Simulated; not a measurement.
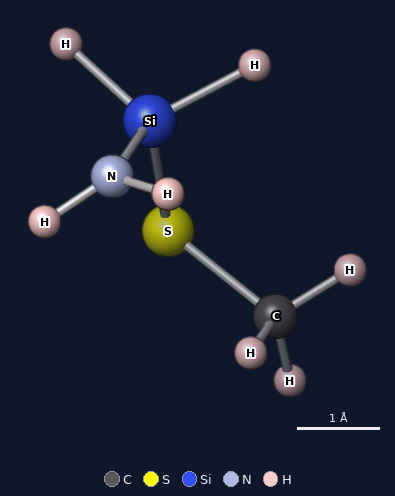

Figure 1. The input geometry (ball-and-stick view, seen at a tilt).

## Molecular dynamics of CH$_{7}$NSSi (part 1 of 2)

The run: molecular dynamics of CH$_{7}$NSSi. Method and program: RKS BLYP/6-31G*.

The geometry comes from this level: PBE0-D4/def2-TZVP.

## Output
```
Functional definition: BLYP
  name "BLYP"
  cite "Becke, Phys. Rev. A 38, 3098 (1988) doi:10.1103/PhysRevA.38.3098"
  cite "Lee, Yang & Parr, Phys. Rev. B 37, 785 (1988) doi:10.1103/PhysRevB.37.785"
  parameter beta = 0.0042
  parameter a = 0.04918
  parameter b = 0.132
  parameter c = 0.2533
  parameter d = 0.349
  exchange = b88_x(beta = beta)
  correlation = lyp_c(a = a, b = b, c = c, d = d)
1079 factors; their error is unknown
mean field evaluation 1: about -21340.7721 eV, gradient 7.5e1 eV
mean field evaluation 2: about -21305.2084 eV, gradient 1.3e2 eV
mean field evaluation 4: about -21352.3319 eV, gradient 1.1e1 eV
mean field evaluation 8: about -21352.6200 eV, gradient 2.2e-1 eV
mean field evaluation 16: about -21352.5453 eV, gradient 2.0e-4 eV
mean field -21352.54534754 eV, -784.6915682472 hartree, gradient 7.3e-5 eV, S^2 0.000000; 0 other end points of the search recorded, 0 dependent functions left out
the calculation of the forces begins
reference -21352.54566293 eV, -784.6915798375 hartree; 25, 25 occupied and 57, 57 virtual orbitals, 1079 factors
md step     0: t =     0.00 fs  T =   300.0 K  F+E_penalty+E_count = -21352.54534754 eV  E_kin = 0.349002 eV  conserved = -21352.19634555 eV  (26 SCF iters)
these checks for a lower state are left out or cut short: starts, cluster_reference, orbital_swaps, neighbouring_geometries, increment
1079 factors; their error is unknown
mean field -21352.53518621 eV, -784.6911948251 hartree, gradient 1.1e-5 eV, S^2 0.000000; 0 other end points of the search recorded, 0 dependent functions left out
[... from here on the field's lines of each further geometry are left out, up to the last ...]
md step     1: t =     1.00 fs  T =   292.3 K  F+E_penalty+E_count = -21352.53518621 eV  E_kin = 0.340102 eV  conserved = -21352.19508383 eV  (31 SCF iters)
md step     2: t =     2.00 fs  T =   236.2 K  F+E_penalty+E_count = -21352.46577351 eV  E_kin = 0.274763 eV  conserved = -21352.19101019 eV  (30 SCF iters)
md step     3: t =     3.00 fs  T =   179.2 K  F+E_penalty+E_count = -21352.39671417 eV  E_kin = 0.208519 eV  conserved = -21352.18819520 eV  (30 SCF iters)
md step     4: t =     4.00 fs  T =   157.5 K  F+E_penalty+E_count = -21352.37145291 eV  E_kin = 0.183194 eV  conserved = -21352.18825898 eV  (30 SCF iters)
md step     5: t =     5.00 fs  T =   170.7 K  F+E_penalty+E_count = -21352.38922772 eV  E_kin = 0.198551 eV  conserved = -21352.19067684 eV  (30 SCF iters)
md step     6: t =     6.00 fs  T =   190.8 K  F+E_penalty+E_count = -21352.41452288 eV  E_kin = 0.221916 eV  conserved = -21352.19260673 eV  (30 SCF iters)
md step     7: t =     7.00 fs  T =   197.8 K  F+E_penalty+E_count = -21352.42142758 eV  E_kin = 0.230143 eV  conserved = -21352.19128416 eV  (31 SCF iters)
md step     8: t =     8.00 fs  T =   206.2 K  F+E_penalty+E_count = -21352.42951185 eV  E_kin = 0.239838 eV  conserved = -21352.18967399 eV  (29 SCF iters)
md step     9: t =     9.00 fs  T =   231.2 K  F+E_penalty+E_count = -21352.46077941 eV  E_kin = 0.268943 eV  conserved = -21352.19183652 eV  (30 SCF iters)
md step    10: t =    10.00 fs  T =   250.4 K  F+E_penalty+E_count = -21352.48588001 eV  E_kin = 0.291321 eV  conserved = -21352.19455884 eV  (30 SCF iters)
md step    11: t =    11.00 fs  T =   235.2 K  F+E_penalty+E_count = -21352.46697949 eV  E_kin = 0.273606 eV  conserved = -21352.19337339 eV  (30 SCF iters)
md step    12: t =    12.00 fs  T =   198.3 K  F+E_penalty+E_count = -21352.42044324 eV  E_kin = 0.230674 eV  conserved = -21352.18976893 eV  (31 SCF iters)
md step    13: t =    13.00 fs  T =   179.7 K  F+E_penalty+E_count = -21352.39752168 eV  E_kin = 0.209105 eV  conserved = -21352.18841701 eV  (30 SCF iters)
md step    14: t =    14.00 fs  T =   195.6 K  F+E_penalty+E_count = -21352.41815909 eV  E_kin = 0.227548 eV  conserved = -21352.19061114 eV  (31 SCF iters)
md step    15: t =    15.00 fs  T =   221.1 K  F+E_penalty+E_count = -21352.45055551 eV  E_kin = 0.257204 eV  conserved = -21352.19335198 eV  (32 SCF iters)
md step    16: t =    16.00 fs  T =   224.4 K  F+E_penalty+E_count = -21352.45433860 eV  E_kin = 0.261003 eV  conserved = -21352.19333565 eV  (30 SCF iters)
md step    17: t =    17.00 fs  T =   203.9 K  F+E_penalty+E_count = -21352.42858597 eV  E_kin = 0.237207 eV  conserved = -21352.19137872 eV  (29 SCF iters)
md step    18: t =    18.00 fs  T =   181.2 K  F+E_penalty+E_count = -21352.40120892 eV  E_kin = 0.210799 eV  conserved = -21352.19040984 eV  (30 SCF iters)
md step    19: t =    19.00 fs  T =   171.4 K  F+E_penalty+E_count = -21352.38942793 eV  E_kin = 0.199384 eV  conserved = -21352.19004411 eV  (31 SCF iters)
the calculation of the forces begins
reference -21352.39836270 eV, -784.6861666537 hartree; 25, 25 occupied and 57, 57 virtual orbitals, 1079 factors
1079 factors; their error is unknown
mean field evaluation 192: about -21352.3979 eV, gradient 2.2e-1 eV
mean field -21352.39804016 eV, -784.6861548008 hartree, gradient 1.4e-5 eV, S^2 0.000000; 1 other end points of the search recorded, 0 dependent functions left out
the calculation of the forces begins
reference -21352.39836270 eV, -784.6861666537 hartree; 25, 25 occupied and 57, 57 virtual orbitals, 1079 factors
md step    20: t =    20.00 fs  T =   178.3 K  F+E_penalty+E_count = -21352.39804016 eV  E_kin = 0.207418 eV  conserved = -21352.19062242 eV  (30 SCF iters)
```

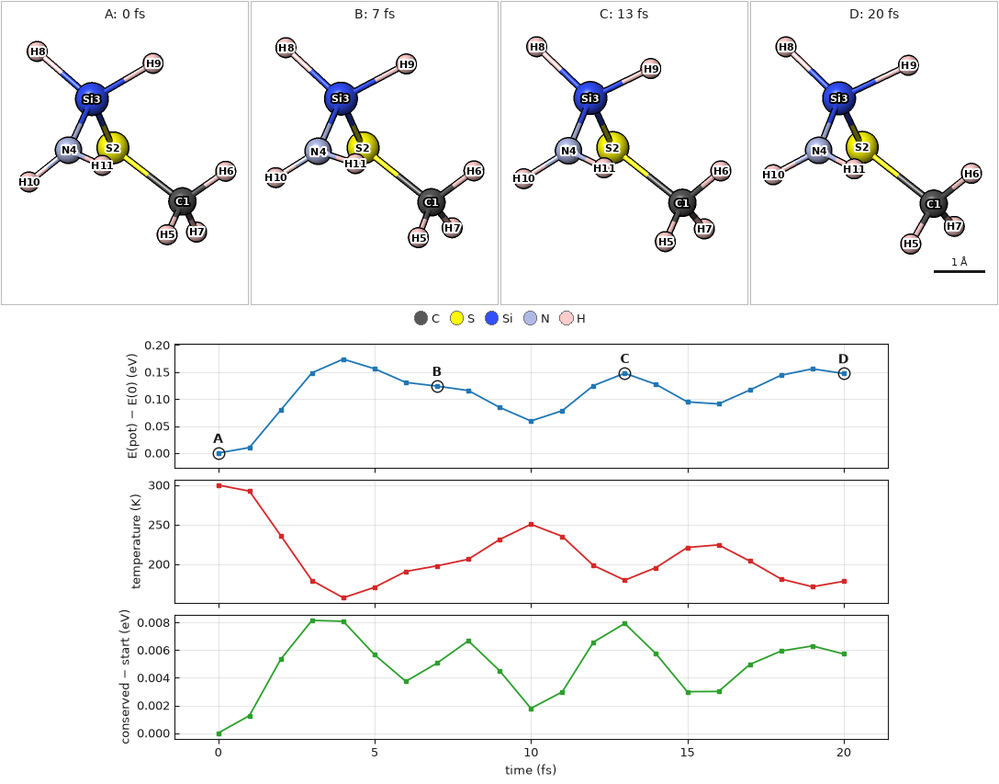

Figure 2. Frames of the molecular dynamics (ball-and-stick, seen at a tilt) above the curves, on which the letters mark them. The trajectory kept here has 21 frames over 20 fs. The temperature starts at 300 K, ranges from 157 to 300 K and averages 204 K over the second half. The potential energy ends 0.147 eV above its first value. The conserved quantity stays within 0.0082 eV. After an unweighted best fit of the last frame on the first, the root-mean-square displacement is 0.18 Å, and H10 has moved furthest (0.32 Å).

```
Total energy: -21352.39836270 eV, -784.6861666537 hartree
Atom 0 at    -0.763998     1.688180    -0.328667 Å, force     0.466066    -1.562393     0.357809 eV/Å
Atom 1 at    -1.529863     0.314458     0.764794 Å, force     0.670821     0.008674    -0.243896 eV/Å
Atom 2 at     0.271428    -0.979874     0.848777 Å, force     1.003979     1.129165    -0.185832 eV/Å
Atom 3 at     0.975748    -1.525651    -0.673611 Å, force    -0.724168    -0.876608     0.303688 eV/Å
Atom 4 at    -0.675984     1.286866    -1.345650 Å, force     0.371958     0.009447    -0.028448 eV/Å
Atom 5 at     0.195787     2.036177     0.100124 Å, force    -0.249213    -0.052072    -0.226714 eV/Å
Atom 6 at    -1.490911     2.454400    -0.356629 Å, force    -0.925167     1.267098     0.141594 eV/Å
Atom 7 at    -0.084257    -2.106282     1.765787 Å, force    -0.008907    -0.003626    -0.135377 eV/Å
Atom 8 at     1.439569    -0.055269     1.426724 Å, force    -0.976523    -0.842824    -0.423858 eV/Å
Atom 9 at     0.622427    -2.277291    -1.292355 Å, force    -0.038471     0.460214     0.549662 eV/Å
Atom 10 at     1.675246    -0.988341    -1.157845 Å, force     0.409623     0.462924    -0.108627 eV/Å
Dipole moment:     0.316408    -0.007544    -0.473905 e Å
```

## Trajectory as extended XYZ (Å, eV, eV/Å), 21 frames, from step=0 to step=20
```
11
Properties=species:S:1:pos:R:3:forces:R:3 step=0 time_fs=0.0 energy=-21352.54535 temperature=300.0
C    -0.8006    1.6496   -0.2747    0.1073   0.3688  -0.2487
S    -1.4659    0.2879    0.7238   -0.8847  -0.2994   0.5110
Si    0.2717   -0.9402    0.8461    0.0616  -0.1052   0.5306
N     0.8976   -1.5197   -0.6368    0.2526  -0.2571  -0.0004
H    -0.4201    1.2825   -1.2279    0.1447  -0.0511  -0.3273
H    -0.0113    2.1776    0.2611    0.2705   0.2242   0.1204
H    -1.6209    2.3407   -0.4659   -0.2280   0.2561  -0.0877
H    -0.1803   -2.0555    1.7137   -0.0459  -0.1495   0.1298
H     1.3921   -0.1777    1.4568    0.1833   0.0741   0.0773
H     0.3391   -2.0495   -1.2850   -0.3254  -0.3359  -0.4062
H     1.6638   -1.0528   -1.0906    0.4638   0.2749  -0.2988
11
Properties=species:S:1:pos:R:3:forces:R:3 step=1 time_fs=1.0 energy=-21352.53519 temperature=292.3
C    -0.8008    1.6449   -0.2765   -0.4963   0.9843  -0.3314
S    -1.4673    0.2904    0.7250   -0.8916  -0.3587   0.5119
Si    0.2689   -0.9418    0.8471    0.6307   0.1650   0.5698
N     0.9026   -1.5197   -0.6414   -0.3326  -0.6485  -0.2957
H    -0.4126    1.2902   -1.2286    0.0330  -0.1077  -0.4369
H    -0.0059    2.1640    0.2499    0.3876   0.2974   0.2706
H    -1.6295    2.3738   -0.4507    0.3925  -0.3626  -0.0269
H    -0.1605   -2.0645    1.7135   -0.0904  -0.1457   0.1550
H     1.4201   -0.1549    1.4650   -0.2943  -0.2428  -0.1747
H     0.3328   -2.0824   -1.2893    0.3551   0.2882   0.1498
H     1.6745   -1.0382   -1.0756    0.3061   0.1310  -0.3914
11
Properties=species:S:1:pos:R:3:forces:R:3 step=2 time_fs=2.0 energy=-21352.46577 temperature=236.2
C    -0.8015    1.6409   -0.2786   -0.7310   1.4712  -0.3874
S    -1.4690    0.2927    0.7263   -0.8880  -0.4048   0.5031
Si    0.2662   -0.9433    0.8482    1.0730   0.3288   0.5598
N     0.9075   -1.5201   -0.6462   -0.5738  -0.7978  -0.5001
H    -0.4048    1.2968   -1.2335   -0.1138  -0.1163  -0.4116
H     0.0033    2.1531    0.2413    0.3679   0.2822   0.3196
H    -1.6343    2.4034   -0.4357    0.8096  -0.8266  -0.0167
H    -0.1416   -2.0749    1.7149   -0.1216  -0.1100   0.1538
H     1.4453   -0.1344    1.4716   -0.6558  -0.4816  -0.3569
H     0.3299   -2.1126   -1.2922    0.8476   0.7712   0.5093
H     1.6883   -1.0224   -1.0644   -0.0142  -0.1164  -0.3730
11
Properties=species:S:1:pos:R:3:forces:R:3 step=3 time_fs=3.0 energy=-21352.39671 temperature=179.2
C    -0.8027    1.6381   -0.2810   -0.5668   1.7713  -0.4084
S    -1.4709    0.2950    0.7278   -0.8748  -0.4397   0.4852
Si    0.2639   -0.9447    0.8495    1.3844   0.3845   0.5021
N     0.9120   -1.5211   -0.6514   -0.5140  -0.6715  -0.4679
H    -0.3980    1.3023   -1.2423   -0.2787  -0.0864  -0.2664
H     0.0159    2.1450    0.2357    0.2158   0.1811   0.2649
H    -1.6314    2.4251   -0.4209    0.9727  -1.0690  -0.0494
H    -0.1238   -2.0863    1.7177   -0.1410  -0.0449   0.1269
H     1.4642   -0.1185    1.4747   -0.8926  -0.6350  -0.4667
H     0.3351   -2.1354   -1.2902    1.0534   0.9883   0.5890
H     1.7018   -1.0077   -1.0568   -0.3584  -0.3786  -0.3094
11
Properties=species:S:1:pos:R:3:forces:R:3 step=4 time_fs=4.0 energy=-21352.37145 temperature=157.5
C    -0.8043    1.6368   -0.2837   -0.0982   1.8499  -0.3882
S    -1.4731    0.2971    0.7294   -0.8520  -0.4644   0.4585
Si    0.2621   -0.9460    0.8510    1.5766   0.3495   0.4042
N     0.9161   -1.5225   -0.6568   -0.2763  -0.3217  -0.1468
H    -0.3939    1.3070   -1.2536   -0.4315  -0.0406  -0.0611
H     0.0307    2.1386    0.2327   -0.0079   0.0338   0.1442
H    -1.6192    2.4366   -0.4066    0.8852  -1.0714  -0.1103
H    -0.1074   -2.0982    1.7217   -0.1517   0.0406   0.0801
H     1.4746   -0.1086    1.4734   -1.0144  -0.7093  -0.5118
H     0.3503   -2.1487   -1.2825    0.9623   0.8984   0.3926
H     1.7120   -0.9966   -1.0522   -0.5921  -0.5648  -0.2614
11
Properties=species:S:1:pos:R:3:forces:R:3 step=5 time_fs=5.0 energy=-21352.38923 temperature=170.7
C    -0.8061    1.6369   -0.2867    0.5562   1.6657  -0.3189
S    -1.4756    0.2990    0.7312   -0.8194  -0.4793   0.4234
Si    0.2608   -0.9472    0.8527    1.6565   0.2441   0.2688
N     0.9200   -1.5242   -0.6624    0.0423   0.1974   0.4632
H    -0.3940    1.3114   -1.2656   -0.5416  -0.0025   0.1319
H     0.0453    2.1325    0.2310   -0.2229  -0.1077   0.0085
H    -1.5985    2.4379   -0.3934    0.5550  -0.8202  -0.1869
H    -0.0925   -2.1097    1.7265   -0.1576   0.1330   0.0232
H     1.4752   -0.1056    1.4672   -1.0295  -0.7102  -0.4993
H     0.3748   -2.1535   -1.2711    0.5965   0.4955  -0.0520
H     1.7165   -0.9909   -1.0500   -0.6355  -0.6158  -0.2619
11
Properties=species:S:1:pos:R:3:forces:R:3 step=6 time_fs=6.0 energy=-21352.41452 temperature=190.8
C    -0.8073    1.6383   -0.2900    1.2893   1.1995  -0.1977
S    -1.4783    0.3009    0.7331   -0.7774  -0.4840   0.3808
Si    0.2601   -0.9483    0.8544    1.6200   0.0829   0.0924
N     0.9240   -1.5257   -0.6677    0.3320   0.7822   1.2703
H    -0.3992    1.3156   -1.2762   -0.5884   0.0109   0.2546
H     0.0578    2.1253    0.2294   -0.3661  -0.2032  -0.1007
H    -1.5725    2.4312   -0.3819    0.0055  -0.3193  -0.2664
H    -0.0790   -2.1200    1.7315   -0.1620   0.2180  -0.0334
H     1.4660   -0.1093    1.4562   -0.9374  -0.6374  -0.4319
H     0.4050   -2.1535   -1.2602    0.0501  -0.1410  -0.6478
H     1.7148   -0.9911   -1.0503   -0.4656  -0.5086  -0.3202
11
Properties=species:S:1:pos:R:3:forces:R:3 step=7 time_fs=7.0 energy=-21352.42143 temperature=197.8
C    -0.8076    1.6408   -0.2934    1.9562   0.5317  -0.0360
S    -1.4812    0.3025    0.7351   -0.7268  -0.4789   0.3324
Si    0.2599   -0.9494    0.8561    1.4537  -0.1272  -0.1325
N     0.9282   -1.5267   -0.6721    0.3968   1.1739   2.0007
H    -0.4101    1.3200   -1.2845   -0.5646  -0.0090   0.2741
H     0.0668    2.1163    0.2269   -0.4029  -0.2317  -0.1594
H    -1.5464    2.4216   -0.3730   -0.6600   0.3398  -0.3296
H    -0.0671   -2.1281    1.7362   -0.1675   0.2825  -0.0802
H     1.4478   -0.1192    1.4410   -0.7281  -0.4836  -0.3073
H     0.4357   -2.1548   -1.2555   -0.4373  -0.7360  -1.1369
H     1.7088   -0.9962   -1.0537   -0.1196  -0.2616  -0.4251
```

The run behind this (11 atoms in its input) took 10 s on 4 threads of Intel Xeon 6975P-C. The command was `dft run in.yaml --threads 4 --pin off --events-out ev --progress --plain --max-ram 10444MiB`. The host was shared, and the program was a development build.
